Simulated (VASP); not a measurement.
Band-structure run of AlNi (part 1 of 2)

System: AlNi (Pm-3m, 2 atoms in the cell).
Method: Kohn-Sham DFT of a periodic cell, r2SCAN with rVV10, VASP PAW PBE potentials, recommended, no spin polarisation (VASP 6.6.1).

The structure derives from an entry of the Crystallography Open Database.

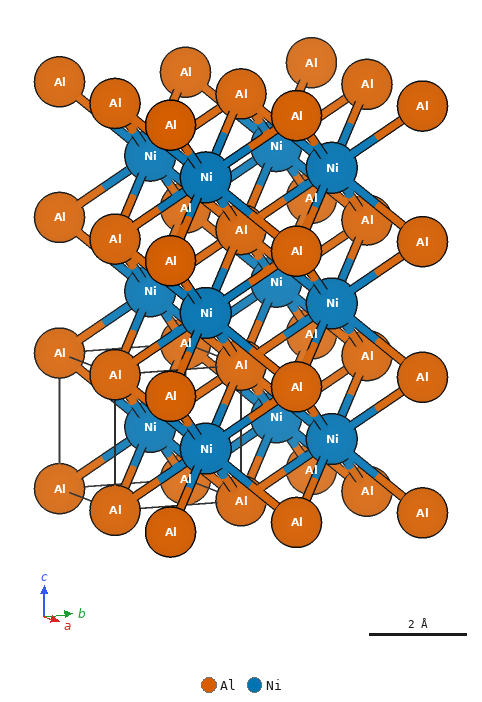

Fig. 1: The structure (ball-and-stick view of the cell of the calculation, repeated 2 × 2 × 3, seen slightly off an axis). Near neighbours in the crystal (not all of them lie inside the picture): Al has 8 Ni at 2.47 Å; Ni has 8 Al at 2.47 Å.

Summary

| quantity | value |
| --- | --- |
| outcome | converged |
| space group (tolerance 0.01 Å) | Pm-3m (221) |
| electrons treated | 13 |
| free energy | −19.7496 eV |
| Fermi energy of the self-consistent step | 10.185 eV |
| gap on the k-point mesh | none (metallic) |
| gap on the band path | 0.00 eV |
| pressure | 0.20 GPa |
| largest force (length of the vector) | under 0.001 eV/Å |
| hardware | 1 thread of Intel Xeon (Granite Rapids), 96 GiB of memory available, shared host |
| wall time | 70 s |
| peak memory | 0.24 GiB |

Notes

The run has no spin polarisation, so a magnetic state may lie lower.

INCAR
```
SYSTEM = AlNi
PREC = Accurate
ENCUT = 520
EDIFF = 1E-7
ISMEAR = 1
SIGMA = 0.1
LREAL = .FALSE.
LASPH = .TRUE.
NELM = 80
ALGO = Normal
ISIF = 2
LWAVE = .FALSE.
LCHARG = .FALSE.
LMAXMIX = 4
METAGGA = R2SCAN
LMIXTAU = .TRUE.
LUSE_VDW = .TRUE.
IVDW_NL = 2
BPARAM = 11.95
CPARAM = 0.0093
NBANDS = 14
ICORELEVEL = 1
```

KPOINTS
```
Automatic mesh
0
G
  14 14 14
  0 0 0
```

KPOINTS_OPT
```
explicit points
94
Reciprocal
 0.0000000000  0.0000000000  0.0000000000 1
 0.0000000000  0.0357142857  0.0000000000 1
 0.0000000000  0.0714285714  0.0000000000 1
 0.0000000000  0.1071428571  0.0000000000 1
 0.0000000000  0.1428571429  0.0000000000 1
 0.0000000000  0.1785714286  0.0000000000 1
 0.0000000000  0.2142857143  0.0000000000 1
 0.0000000000  0.2500000000  0.0000000000 1
 0.0000000000  0.2857142857  0.0000000000 1
 0.0000000000  0.3214285714  0.0000000000 1
 0.0000000000  0.3571428571  0.0000000000 1
 0.0000000000  0.3928571429  0.0000000000 1
 0.0000000000  0.4285714286  0.0000000000 1
 0.0000000000  0.4642857143  0.0000000000 1
 0.0000000000  0.5000000000  0.0000000000 1
 0.0000000000  0.5000000000  0.0000000000 1
 0.0357142857  0.5000000000  0.0000000000 1
 0.0714285714  0.5000000000  0.0000000000 1
 0.1071428571  0.5000000000  0.0000000000 1
 0.1428571429  0.5000000000  0.0000000000 1
 0.1785714286  0.5000000000  0.0000000000 1
 0.2142857143  0.5000000000  0.0000000000 1
 0.2500000000  0.5000000000  0.0000000000 1
 0.2857142857  0.5000000000  0.0000000000 1
 0.3214285714  0.5000000000  0.0000000000 1
 0.3571428571  0.5000000000  0.0000000000 1
 0.3928571429  0.5000000000  0.0000000000 1
 0.4285714286  0.5000000000  0.0000000000 1
 0.4642857143  0.5000000000  0.0000000000 1
 0.5000000000  0.5000000000  0.0000000000 1
 0.5000000000  0.5000000000  0.0000000000 1
 0.4642857143  0.4642857143  0.0000000000 1
 0.4285714286  0.4285714286  0.0000000000 1
 0.3928571429  0.3928571429  0.0000000000 1
 0.3571428571  0.3571428571  0.0000000000 1
 0.3214285714  0.3214285714  0.0000000000 1
 0.2857142857  0.2857142857  0.0000000000 1
 0.2500000000  0.2500000000  0.0000000000 1
 0.2142857143  0.2142857143  0.0000000000 1
 0.1785714286  0.1785714286  0.0000000000 1
 0.1428571429  0.1428571429  0.0000000000 1
 0.1071428571  0.1071428571  0.0000000000 1
 0.0714285714  0.0714285714  0.0000000000 1
 0.0357142857  0.0357142857  0.0000000000 1
 0.0000000000  0.0000000000  0.0000000000 1
 0.0000000000  0.0000000000  0.0000000000 1
 0.0357142857  0.0357142857  0.0357142857 1
 0.0714285714  0.0714285714  0.0714285714 1
 0.1071428571  0.1071428571  0.1071428571 1
 0.1428571429  0.1428571429  0.1428571429 1
 0.1785714286  0.1785714286  0.1785714286 1
 0.2142857143  0.2142857143  0.2142857143 1
 0.2500000000  0.2500000000  0.2500000000 1
 0.2857142857  0.2857142857  0.2857142857 1
 0.3214285714  0.3214285714  0.3214285714 1
 0.3571428571  0.3571428571  0.3571428571 1
 0.3928571429  0.3928571429  0.3928571429 1
 0.4285714286  0.4285714286  0.4285714286 1
 0.4642857143  0.4642857143  0.4642857143 1
 0.5000000000  0.5000000000  0.5000000000 1
 0.5000000000  0.5000000000  0.5000000000 1
 0.4642857143  0.5000000000  0.4642857143 1
 0.4285714286  0.5000000000  0.4285714286 1
 0.3928571429  0.5000000000  0.3928571429 1
 0.3571428571  0.5000000000  0.3571428571 1
 0.3214285714  0.5000000000  0.3214285714 1
 0.2857142857  0.5000000000  0.2857142857 1
 0.2500000000  0.5000000000  0.2500000000 1
 0.2142857143  0.5000000000  0.2142857143 1
 0.1785714286  0.5000000000  0.1785714286 1
 0.1428571429  0.5000000000  0.1428571429 1
 0.1071428571  0.5000000000  0.1071428571 1
 0.0714285714  0.5000000000  0.0714285714 1
 0.0357142857  0.5000000000  0.0357142857 1
 0.0000000000  0.5000000000  0.0000000000 1
 0.5000000000  0.5000000000  0.0000000000 1
 0.5000000000  0.5000000000  0.0357142857 1
 0.5000000000  0.5000000000  0.0714285714 1
 0.5000000000  0.5000000000  0.1071428571 1
 0.5000000000  0.5000000000  0.1428571429 1
 0.5000000000  0.5000000000  0.1785714286 1
 0.5000000000  0.5000000000  0.2142857143 1
 0.5000000000  0.5000000000  0.2500000000 1
 0.5000000000  0.5000000000  0.2857142857 1
 0.5000000000  0.5000000000  0.3214285714 1
 0.5000000000  0.5000000000  0.3571428571 1
 0.5000000000  0.5000000000  0.3928571429 1
 0.5000000000  0.5000000000  0.4285714286 1
 0.5000000000  0.5000000000  0.4642857143 1
 0.5000000000  0.5000000000  0.5000000000 1
 0.0000000000  0.0000000000  0.0000000000 1
 0.5000000000  0.5000000000  0.0000000000 1
 0.5000000000  0.5000000000  0.5000000000 1
 0.0000000000  0.5000000000  0.0000000000 1
```

POSCAR
```
AlNi                                    
1.0
    2.8561758169      0.0000000000      0.0000000000
   -0.0000000000      2.8561758169      0.0000000000
   -0.0000000000     -0.0000000000      2.8561758169
  Al              Ni            
     1     1
Direct
     0.0000000000000000    0.0000000000000000    0.0000000000000000
     0.5000000000000000    0.5000000000000000    0.5000000000000000
```

Launched with:
```bash
cat potpaw_PBE.64/Al/POTCAR potpaw_PBE.64/Ni/POTCAR > POTCAR
mpirun -np 1 vasp_std > vasp.out
```

OSZICAR
```
N       E                     dE             d eps       ncg     rms          rms(c)
DAV:   1     0.334497425840E+02    0.33450E+02   -0.55737E+03  3422   0.101E+03
DAV:   2    -0.206360977345E+02   -0.54086E+02   -0.48817E+02  3540   0.189E+02
DAV:   3    -0.225321045357E+02   -0.18960E+01   -0.18784E+01  4364   0.397E+01
DAV:   4    -0.225574459328E+02   -0.25341E-01   -0.25336E-01  3942   0.415E+00
DAV:   5    -0.225582158315E+02   -0.76990E-03   -0.76989E-03  4432   0.781E-01    0.123E+01
DAV:   6    -0.227923313389E+02   -0.23412E+00   -0.44654E+01  3894   0.996E+01    0.156E+01
DAV:   7    -0.197717225300E+02    0.30206E+01   -0.12906E+01  4008   0.561E+01    0.163E+00
DAV:   8    -0.197672639062E+02    0.44586E-02   -0.45992E-01  4302   0.853E+00    0.165E+00
DAV:   9    -0.197443131627E+02    0.22951E-01   -0.11229E-01  4026   0.489E+00    0.350E-01
DAV:  10    -0.197454679013E+02   -0.11547E-02   -0.10699E-02  3792   0.907E-01    0.266E-01
DAV:  11    -0.197495930290E+02   -0.41251E-02   -0.55229E-03  4060   0.863E-01    0.785E-02
DAV:  12    -0.197496338073E+02   -0.40778E-04   -0.13768E-04  3636   0.997E-02    0.465E-02
DAV:  13    -0.197496068072E+02    0.27000E-04   -0.49076E-05  4186   0.103E-01    0.268E-02
DAV:  14    -0.197496168540E+02   -0.10047E-04   -0.16343E-05  3764   0.428E-02    0.681E-03
DAV:  15    -0.197496171748E+02   -0.32081E-06   -0.10222E-06  4188   0.114E-02    0.160E-03
DAV:  16    -0.197496171905E+02   -0.15676E-07   -0.50696E-07  3652   0.106E-02
   1 F= -.19749617E+02 E0= -.19749432E+02  d E =-.554436E-03
       N       E                     dE             ncg
DAV:   1     0.135216752507E+05   -0.27865E+05     2656
DAV:   2     0.879598511371E+04   -0.47257E+04     2878
DAV:   3     0.861408988680E+04   -0.18190E+03     3298
DAV:   4     0.861171724658E+04   -0.23726E+01     3422
DAV:   5     0.861164453579E+04   -0.72711E-01     3296
DAV:   6     0.861164096922E+04   -0.35666E-02     3920
DAV:   7     0.861164090284E+04   -0.66383E-04     3288
DAV:   8     0.861164089980E+04   -0.30344E-05     2904
DAV:   9     0.861164089968E+04   -0.12603E-06     2458
DAV:  10     0.861164089966E+04   -0.20560E-07     2174
```

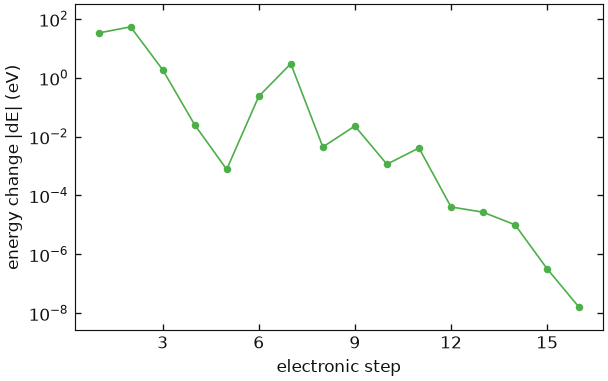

Fig. 2: Convergence of the self-consistent field: energy change |dE| against the electronic step. It takes 16 electronic steps. The density is held fixed in the first few steps, and dE rises again when its update begins.

Parts of OUTCAR
```
SYSTEM = AlNi
   PREC = Accurate
   ENCUT = 520
   EDIFF = 1E-7
   ISMEAR = 1
   LREAL = .FALSE.
   LASPH = .TRUE.
   NELM = 80
   ISIF = 2
   METAGGA = R2SCAN
   IVDW_NL = 2
   BPARAM = 11.95

 ion  position               nearest neighbor table
   1  0.000  0.000  0.000-   2 2.47   2 2.47   2 2.47   2 2.47   2 2.47   2 2.47   2 2.47   2 2.47

   2  0.500  0.500  0.500-   1 2.47   1 2.47   1 2.47   1 2.47   1 2.47   1 2.47   1 2.47   1 2.47

  LATTYP: Found a simple cubic cell.
 ALAT       =     2.8561758169

  Lattice vectors:

 A1 = (   2.8561758169,   0.0000000000,   0.0000000000)
 A2 = (   0.0000000000,   2.8561758169,   0.0000000000)
 A3 = (   0.0000000000,   0.0000000000,   2.8561758169)

Analysis of symmetry for initial positions (statically):
=====================================================================
 Subroutine PRICEL returns:
 Original cell was already a primitive cell.

 Routine SETGRP: Setting up the symmetry group for a
 simple cubic supercell.

 Subroutine GETGRP returns: Found 48 space group operations
 (whereof 48 operations were pure point group operations)
 out of a pool of 48 trial point group operations.

The static configuration has the point symmetry O_h .

Analysis of symmetry for dynamics (positions and initial velocities):
=====================================================================
 Subroutine PRICEL returns:
 Original cell was already a primitive cell.

 Routine SETGRP: Setting up the symmetry group for a
 simple cubic supercell.

 Subroutine GETGRP returns: Found 48 space group operations
 (whereof 48 operations were pure point group operations)
 out of a pool of 48 trial point group operations.

The dynamic configuration has the point symmetry O_h .

 Subroutine INISYM returns: Found 48 space group operations
 (whereof 48 operations are pure point group operations),
 and found     1 'primitive' translations

----------------------------------------------------------------------------------------

                                     Primitive cell

  volume of cell :      23.2999

  direct lattice vectors                    reciprocal lattice vectors
     2.856175817  0.000000000  0.000000000     0.350118503  0.000000000  0.000000000
     0.000000000  2.856175817  0.000000000     0.000000000  0.350118503  0.000000000
     0.000000000  0.000000000  2.856175817     0.000000000  0.000000000  0.350118503

  length of vectors
     2.856175817  2.856175817  2.856175817     0.350118503  0.350118503  0.350118503

  position of ions in fractional coordinates (direct lattice)
     0.000000000  0.000000000  0.000000000
     0.500000000  0.500000000  0.500000000

  ion indices of the primitive-cell ions
   primitive index   ion index
                 1           1
                 2           2

----------------------------------------------------------------------------------------

 KPOINTS: Automatic mesh

Automatic generation of k-mesh.
 Grid dimensions read from file:
 generate k-points for:   14   14   14

 Generating k-lattice:

  Cartesian coordinates                     Fractional coordinates (reciprocal lattice)
     0.025008464  0.000000000  0.000000000     0.071428571  0.000000000  0.000000000
     0.000000000  0.025008464  0.000000000     0.000000000  0.071428571  0.000000000
     0.000000000  0.000000000  0.025008464     0.000000000  0.000000000  0.071428571

  Length of vectors
     0.025008464  0.025008464  0.025008464

  Shift w.r.t. Gamma in fractional coordinates (k-lattice)
     0.000000000  0.000000000  0.000000000

 Subroutine IBZKPT returns following result:
 ===========================================

 Found    120 irreducible k-points:
```
